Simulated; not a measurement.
# BH₄ (doublet): one geometry, many settings at distance B1–H4 along a hydrogen transfer = 1.704 Å

Aim: run BH₄ (doublet) at one geometry under a spread of methods and options, and see what each costs and gives.

Computed with an electronic-structure code, Gaussian basis. Level: the settings change from run to run.

4 further runs of the same task are left out: 4 that didn't finish.

### 1 What is computed

The geometry derives from fragments relaxed apart (PBE0/def2-TZVP) and kept rigid, so it is no stationary point. A hydrogen atom is moved between rigid fragments.

5 atoms, charge 0, spin multiplicity 2.

Atoms are counted from 1 here; the program's logs count them from 0.

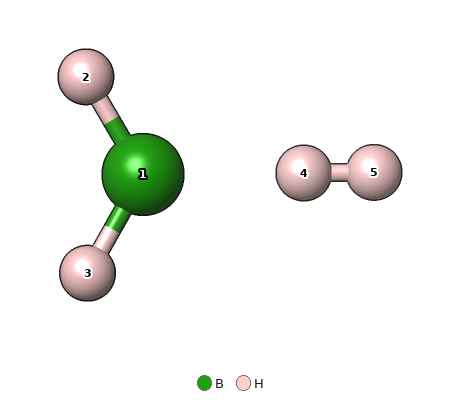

The structure; boron green, hydrogen pink; atoms are numbered from 1 in the order of the file.

### 2 CCSD(T)/6-31G

File in.yaml:

```yaml
crystal:
  periodic: [false, false, false]
  atoms:
    - {symbol: B, position_ang: [-0.200976, 0.000000, 0.000000]}
    - {symbol: H, position_ang: [-0.797709, 1.033571, 0.000000]}
    - {symbol: H, position_ang: [-0.797709, -1.033571, 0.000000]}
    - {symbol: H, position_ang: [1.503024, 0.000000, 0.000000]}
    - {symbol: H, position_ang: [2.248024, 0.000000, 0.000000]}
basis:
  gaussian: {orbitals: 6-31G}
magnetization: {spin_polarized: true, initial_magnetization: 1}
hamiltonian: {xc: {name: B3LYP}}
correlation: {method: ccsd_t, electrons: outside_noble_gas}
scf: {lower_state_search: off}
```

On the command line:

```sh
$ dft run in.yaml --threads 1 --pin off --events-out ev --progress --plain --max-ram 2393MiB
```

The log of the run:

```text
Functional definition: B3LYP
  name "B3LYP"
  cite "Stephens, Devlin, Chabalowski & Frisch, J. Phys. Chem. 98, 11623 (1994) doi:10.1021/j100096a001"
  cite "Becke, Phys. Rev. A 38, 3098 (1988) doi:10.1103/PhysRevA.38.3098"
  cite "Lee, Yang & Parr, Phys. Rev. B 37, 785 (1988) doi:10.1103/PhysRevB.37.785"
  cite "Vosko, Wilk & Nusair, Can. J. Phys. 58, 1200 (1980) doi:10.1139/p80-159"
  parameter a0 = 0.2
  parameter ax = 0.72
  parameter ac = 0.81
  exchange = (1 - a0 - ax)*slater_x + ax*b88_x + a0*exact_x
  correlation = (1 - ac)*vwn_rpa_c + ac*lyp_c
these checks for a lower state are left out or cut short: stability, starts, cluster_reference, orbital_swaps, neighbouring_geometries, increment
254 factors; integrals over basis functions are off by at most 8.8e-4 eV
mean field evaluation 1: about -736.9230 eV, gradient 5.7e0 eV
mean field evaluation 2: about -736.9061 eV, gradient 5.8e0 eV
mean field evaluation 4: about -737.1931 eV, gradient 6.3e-1 eV
mean field evaluation 8: about -737.1963 eV, gradient 4.7e-3 eV
mean field -737.19628203 eV, -27.0914636748 hartree, gradient 2.3e-6 eV, S^2 0.753671; 0 other end points of the search recorded, 0 dependent functions left out
1 core orbitals not correlated: weight in the atoms' cores, before any rotation towards them, 1.000 or more for the frozen orbitals, at most 0.000 for the correlated occupied ones
reference -730.23934464 eV, -26.8358009414 hartree; 4, 3 occupied and 12, 13 virtual orbitals, 254 factors
second order -1.64152410 eV of doubles, -0.07057642 eV of singles
cycle   1  -2.09662017 eV  change   -3.9e-1 eV  update   4.5e-2
cycle   2  -2.26005703 eV  change   -1.6e-1 eV  update   1.8e-2
cycle   3  -2.26998153 eV  change   -9.9e-3 eV  update   5.1e-3
cycle   4  -2.27102082 eV  change   -1.0e-3 eV  update   1.2e-3
cycle   5  -2.27083935 eV  change    1.8e-4 eV  update   2.9e-4
cycle   6  -2.27084743 eV  change   -8.1e-6 eV  update   9.5e-5
cycle   7  -2.27088043 eV  change   -3.3e-5 eV  update   2.9e-5
cycle   8  -2.27087482 eV  change    5.6e-6 eV  update   8.2e-6
perturbative correction -0.02531180 eV, -0.0009301914 hartree
Total energy: -732.53553126 eV, -26.9201842433 hartree
Checks for a lower state left out: stability, starts, cluster_reference, orbital_swaps, neighbouring_geometries, increment
```

It took 0.54 s on 1 thread of Intel Xeon Platinum 8488C, shared host.

From the report: ⟨S²⟩ of the determinant 0.754 (pure doublet: 0.75); correlation -2.2962 eV; T1 0.013; largest double amplitude 0.05. The orbitals are Kohn-Sham ones, so correlation energy and T1 don't compare with those on Hartree-Fock orbitals.

### 3 MP2 on UHF/def2-SVP

in.yaml: that of step 2 with these lines changed.

```diff
@@ -9,6 +9,4 @@
 basis:
-  gaussian: {orbitals: 6-31G}
+  gaussian: {orbitals: def2-SVP}
 magnetization: {spin_polarized: true, initial_magnetization: 1}
-hamiltonian: {xc: {name: B3LYP}}
-correlation: {method: ccsd_t, electrons: outside_noble_gas}
-scf: {lower_state_search: off}
+correlation: {method: mp2, electrons: outside_noble_gas}
```

The command is unchanged.

The log of the run:

```text
Functional definition: HF
  name "HF"
  cite "Fock, Z. Phys. 61, 126 (1930) doi:10.1007/BF01340294"
  parent pbe
  exchange = exact_x
  correlation = 0
353 factors; integrals over basis functions are off by at most 1.6e-3 eV
mean field evaluation 1: about -729.3122 eV, gradient 8.2e0 eV
mean field evaluation 2: about -729.3125 eV, gradient 8.2e0 eV
mean field evaluation 4: about -730.1374 eV, gradient 8.1e-1 eV
mean field evaluation 8: about -730.1504 eV, gradient 2.9e-2 eV
mean field evaluation 16: about -729.2088 eV, gradient 1.3e-2 eV
mean field evaluation 32: about -729.2000 eV, gradient 7.2e-1 eV
mean field -730.15039064 eV, -26.8325319424 hartree, gradient 9.2e-7 eV, S^2 0.764250; 6 other end points of the search recorded, 0 dependent functions left out
1 core orbitals not correlated: weight in the atoms' cores, before any rotation towards them, 1.000 or more for the frozen orbitals, at most 0.000 for the correlated occupied ones
reference -730.15039064 eV, -26.8325319424 hartree; 4, 3 occupied and 29, 30 virtual orbitals, 353 factors
second order -2.67371305 eV of doubles, -0.00000000 eV of singles
Total energy: -732.82410369 eV, -26.9307890847 hartree
```

It took 0.21 s on 1 thread of Intel Xeon Platinum 8488C, shared host.

From the report: ⟨S²⟩ of the determinant 0.764 (pure doublet: 0.75).

### 4 CCSD/6-31G

in.yaml: that of step 3 with these lines changed.

```diff
@@ -9,4 +9,6 @@
 basis:
-  gaussian: {orbitals: def2-SVP}
-magnetization: {spin_polarized: true, initial_magnetization: 1}
-correlation: {method: mp2, electrons: outside_noble_gas}
+  gaussian: {orbitals: 6-31G}
+magnetization: {spin_polarized: false, initial_magnetization: 1}
+hamiltonian: {xc: {name: PBE0}}
+correlation: {method: ccsd, electrons: outside_noble_gas, diis_vectors: 1}
+scf: {omitted_lower_state_checks: [cluster_reference]}
```

Same command.

The log of the run:

```text
Functional definition: PBE0
  name "PBE0"
  cite "Adamo & Barone, J. Chem. Phys. 110, 6158 (1999) doi:10.1063/1.478522"
  cite "Perdew, Burke & Ernzerhof, Phys. Rev. Lett. 77, 3865 (1996) doi:10.1103/PhysRevLett.77.3865"
  parent pbe
  parameter a = 0.25
  parameter kappa = 0.804
  parameter beta = 0.06672455060314922
  exchange = (1 - a)*pbe_x(kappa = kappa, mu = beta*pi^2/3) + a*exact_x
  correlation = pbe_c(beta = beta)
these checks for a lower state are left out or cut short: cluster_reference
254 factors; integrals over basis functions are off by at most 8.8e-4 eV
mean field evaluation 1: about -735.3589 eV, gradient 5.5e0 eV
mean field evaluation 2: about -735.3438 eV, gradient 5.5e0 eV
mean field evaluation 4: about -735.5017 eV, gradient 5.1e-1 eV
mean field evaluation 8: about -735.5029 eV, gradient 4.1e-3 eV
mean field evaluation 16: about -735.4998 eV, gradient 4.1e-1 eV
mean field -735.50291892 eV, -27.0292337286 hartree, gradient 4.2e-6 eV, S^2 0.750000; 2 other end points of the search recorded, 0 dependent functions left out
1 core orbitals not correlated: weight in the atoms' cores, before any rotation towards them, 1.000 or more for the frozen orbitals, at most 0.000 for the correlated occupied ones
reference -730.16950554 eV, -26.8332344020 hartree; 4, 3 occupied and 12, 13 virtual orbitals, 254 factors
second order -1.66260929 eV of doubles, -0.10766892 eV of singles
cycle   1  -2.16652423 eV  change   -4.0e-1 eV  update   4.6e-2
cycle   2  -2.33460273 eV  change   -1.7e-1 eV  update   1.8e-2
cycle   3  -2.34451157 eV  change   -9.9e-3 eV  update   4.5e-3
cycle   4  -2.34521232 eV  change   -7.0e-4 eV  update   1.9e-3
cycle   5  -2.34408105 eV  change    1.1e-3 eV  update   5.8e-4
cycle   6  -2.34344530 eV  change    6.4e-4 eV  update   2.3e-4
cycle   7  -2.34327582 eV  change    1.7e-4 eV  update   8.5e-5
cycle   8  -2.34319559 eV  change    8.0e-5 eV  update   4.2e-5
cycle   9  -2.34317953 eV  change    1.6e-5 eV  update   1.8e-5
cycle  10  -2.34317507 eV  change    4.5e-6 eV  update   9.0e-6
cycle  11  -2.34317509 eV  change   -1.8e-8 eV  update   3.8e-6
Total energy: -732.51268063 eV, -26.9193444982 hartree
Checks for a lower state left out: cluster_reference
```

Wall time 0.57 s (1 thread of Intel Xeon Platinum 8488C, shared host).

From the report: correlation -2.3432 eV; T1 0.018; largest double amplitude 0.05. The orbitals are Kohn-Sham ones, so correlation energy and T1 don't compare with those on Hartree-Fock orbitals.

### 5 CCSD(T) on UHF/def2-mTZVP

File in.yaml:

```yaml
crystal:
  periodic: [false, false, false]
  atoms:
    - {symbol: B, position_ang: [-0.200976, 0.000000, 0.000000]}
    - {symbol: H, position_ang: [-0.797709, 1.033571, 0.000000]}
    - {symbol: H, position_ang: [-0.797709, -1.033571, 0.000000]}
    - {symbol: H, position_ang: [1.503024, 0.000000, 0.000000]}
    - {symbol: H, position_ang: [2.248024, 0.000000, 0.000000]}
basis:
  gaussian: {orbitals: def2-mTZVP}
magnetization: {spin_polarized: true, initial_magnetization: 1}
correlation: {method: ccsd_t, electrons: valence}
accuracy: high
scf: {lower_state_search: off}
```

The command is unchanged.

The log of the run:

```text
Functional definition: HF
  name "HF"
  cite "Fock, Z. Phys. 61, 126 (1930) doi:10.1007/BF01340294"
  parent pbe
  exchange = exact_x
  correlation = 0
these checks for a lower state are left out or cut short: stability, starts, cluster_reference, orbital_swaps, neighbouring_geometries, increment
620 factors; integrals over basis functions are off by at most 7.4e-9 eV
mean field evaluation 1: about -729.9741 eV, gradient 8.1e0 eV
mean field evaluation 2: about -729.9709 eV, gradient 8.1e0 eV
mean field evaluation 4: about -730.8210 eV, gradient 8.0e-1 eV
mean field evaluation 8: about -730.8337 eV, gradient 1.7e-3 eV
mean field -730.83372430 eV, -26.8576439911 hartree, gradient 1.4e-8 eV, S^2 0.765043; 0 other end points of the search recorded, 0 dependent functions left out
1 core orbitals not correlated: weight in the atoms' cores, before any rotation towards them, 1.000 or more for the frozen orbitals, at most 0.000 for the correlated occupied ones
reference -730.83372430 eV, -26.8576439911 hartree; 4, 3 occupied and 26, 27 virtual orbitals, 620 factors
second order -2.07816904 eV of doubles, -0.00000000 eV of singles
cycle   1  -2.50465475 eV  change   -4.3e-1 eV  update   5.0e-2
cycle   2  -2.70371155 eV  change   -2.0e-1 eV  update   2.1e-2
cycle   3  -2.71524288 eV  change   -1.2e-2 eV  update   6.1e-3
cycle   4  -2.71640066 eV  change   -1.2e-3 eV  update   1.8e-3
cycle   5  -2.71656695 eV  change   -1.7e-4 eV  update   5.4e-4
cycle   6  -2.71652156 eV  change    4.5e-5 eV  update   2.1e-4
cycle   7  -2.71655429 eV  change   -3.3e-5 eV  update   7.8e-5
cycle   8  -2.71655999 eV  change   -5.7e-6 eV  update   2.9e-5
cycle   9  -2.71654799 eV  change    1.2e-5 eV  update   8.9e-6
cycle  10  -2.71655030 eV  change   -2.3e-6 eV  update   2.6e-6
cycle  11  -2.71655068 eV  change   -3.8e-7 eV  update   8.9e-7
cycle  12  -2.71655087 eV  change   -1.9e-7 eV  update   3.0e-7
cycle  13  -2.71655066 eV  change    2.2e-7 eV  update   1.1e-7
cycle  14  -2.71655063 eV  change    3.0e-8 eV  update   3.7e-8
cycle  15  -2.71655062 eV  change    3.4e-9 eV  update   2.0e-8
cycle  16  -2.71655062 eV  change    4.4e-9 eV  update   1.2e-8
cycle  17  -2.71655067 eV  change   -5.2e-8 eV  update   5.2e-8
cycle  18  -2.71655069 eV  change   -1.8e-8 eV  update   1.8e-8
cycle  19  -2.71655069 eV  change   -2.0e-9 eV  update   5.7e-9
cycle  20  -2.71655069 eV  change    1.6e-9 eV  update   2.0e-9
cycle  21  -2.71655069 eV  change   9.8e-10 eV  update  6.0e-10
cycle  22  -2.71655069 eV  change   2.6e-10 eV  update  2.0e-10
perturbative correction -0.04469909 eV, -0.0016426613 hartree
Total energy: -733.59497408 eV, -26.9591180488 hartree
Checks for a lower state left out: stability, starts, cluster_reference, orbital_swaps, neighbouring_geometries, increment
```

It took 1.1 s on 1 thread of Intel Xeon Platinum 8488C, shared host.

From the report: ⟨S²⟩ of the determinant 0.765 (pure doublet: 0.75); correlation -2.7612 eV; T1 0.013; largest double amplitude 0.04.

### 6 HF/def2-SVPD

in.yaml: that of step 5 with these lines changed.

```diff
@@ -9,6 +9,5 @@
 basis:
-  gaussian: {orbitals: def2-mTZVP}
+  gaussian: {orbitals: def2-SVPD}
 magnetization: {spin_polarized: true, initial_magnetization: 1}
-correlation: {method: ccsd_t, electrons: valence}
-accuracy: high
-scf: {lower_state_search: off}
+hamiltonian: {xc: hf}
+output: {forces: true, orbitals: {seedname: orbitals}}
```

Launched as before.

The log of the run:

```text
Functional definition: HF
  name "HF"
  cite "Fock, Z. Phys. 61, 126 (1930) doi:10.1007/BF01340294"
  parent pbe
  exchange = exact_x
  correlation = 0
466 factors; their error is unknown
mean field evaluation 1: about -729.3173 eV, gradient 8.2e0 eV
mean field evaluation 2: about -730.0412 eV, gradient 2.9e0 eV
mean field evaluation 4: about -730.1733 eV, gradient 3.2e-1 eV
mean field evaluation 8: about -730.1824 eV, gradient 6.1e-2 eV
mean field evaluation 16: about -729.7562 eV, gradient 1.4e0 eV
mean field evaluation 32: about -729.9223 eV, gradient 5.3e0 eV
mean field -730.18248478 eV, -26.8337113802 hartree, gradient 1.5e-5 eV, S^2 0.764345; 3 other end points of the search recorded, 0 dependent functions left out
the calculation of the forces begins
reference -730.18248478 eV, -26.8337113802 hartree; 5, 4 occupied and 47, 48 virtual orbitals, 466 factors
Total energy: -730.18248478 eV, -26.8337113802 hartree
Atom 0 at    -0.200976     0.000000     0.000000 Å, force    -1.691751    -0.000000    -0.000000 eV/Å
Atom 1 at    -0.797709     1.033571     0.000000 Å, force     0.174916     0.227432     0.000000 eV/Å
Atom 2 at    -0.797709    -1.033571     0.000000 Å, force     0.174916    -0.227432    -0.000000 eV/Å
Atom 3 at     1.503024     0.000000     0.000000 Å, force    -0.760580     0.000000     0.000000 eV/Å
Atom 4 at     2.248024     0.000000     0.000000 Å, force     2.102499    -0.000000    -0.000000 eV/Å
Dipole moment:    -0.100351    -0.000000     0.000000 e Å
```

Wall time 0.36 s (1 thread of Intel Xeon Platinum 8488C, shared host).

From the report: ⟨S²⟩ of the determinant 0.764 (pure doublet: 0.75).

### 7 CISDT/6-31G

in.yaml: that of step 6 with these lines changed.

```diff
@@ -9,5 +9,6 @@
 basis:
-  gaussian: {orbitals: def2-SVPD}
-magnetization: {spin_polarized: true, initial_magnetization: 1}
-hamiltonian: {xc: hf}
-output: {forces: true, orbitals: {seedname: orbitals}}
+  gaussian: {orbitals: 6-31G}
+magnetization: {spin_polarized: false, initial_magnetization: 1}
+correlation: {active_space: {ras: {orbitals: [3, 1, 12], electrons: 7, max_holes: 3, max_particles: 3}, fixed_orbitals: true}}
+scf: {lower_state_search: light}
+output: {forces: true}
```

Launched as before.

The log of the run:

```text
Functional definition: HF
  name "HF"
  cite "Fock, Z. Phys. 61, 126 (1930) doi:10.1007/BF01340294"
  parent pbe
  exchange = exact_x
  correlation = 0
254 factors; integrals over basis functions are off by at most 8.8e-4 eV
mean field evaluation 1: about -729.5567 eV, gradient 9.0e0 eV
mean field evaluation 2: about -729.5523 eV, gradient 9.0e0 eV
mean field evaluation 4: about -730.2516 eV, gradient 6.3e-1 eV
mean field evaluation 8: about -730.2579 eV, gradient 1.4e-3 eV
mean field evaluation 16: about -729.2716 eV, gradient 3.9e-5 eV
mean field evaluation 32: about -729.2716 eV, gradient 1.6e-2 eV
mean field -730.25787424 eV, -26.8364818917 hartree, gradient 2.8e-6 eV, S^2 0.750000; 6 other end points of the search recorded, 0 dependent functions left out
reference -730.25787424 eV, -26.8364818917 hartree; 5, 4 occupied and 12, 13 virtual orbitals, 254 factors
state -732.50649341 eV, -26.9191171220 hartree
the calculation of the forces begins
Total energy: -732.50649341 eV, -26.9191171220 hartree
Atom 0 at    -0.200976     0.000000     0.000000 Å, force    -1.307026     0.000000     0.000000 eV/Å
Atom 1 at    -0.797709     1.033571     0.000000 Å, force     0.041561     0.401336    -0.000000 eV/Å
Atom 2 at    -0.797709    -1.033571     0.000000 Å, force     0.041561    -0.401336    -0.000000 eV/Å
Atom 3 at     1.503024     0.000000     0.000000 Å, force    -0.651322    -0.000000    -0.000000 eV/Å
Atom 4 at     2.248024     0.000000     0.000000 Å, force     1.875227     0.000000     0.000000 eV/Å
Dipole moment:    -0.085825    -0.000000     0.000000 e Å
```

Run time: 0.84 s. Hardware: 1 thread of Intel Xeon Platinum 8488C, shared host.

From the report: 12,863 determinants.

[end of part 1 of 2]
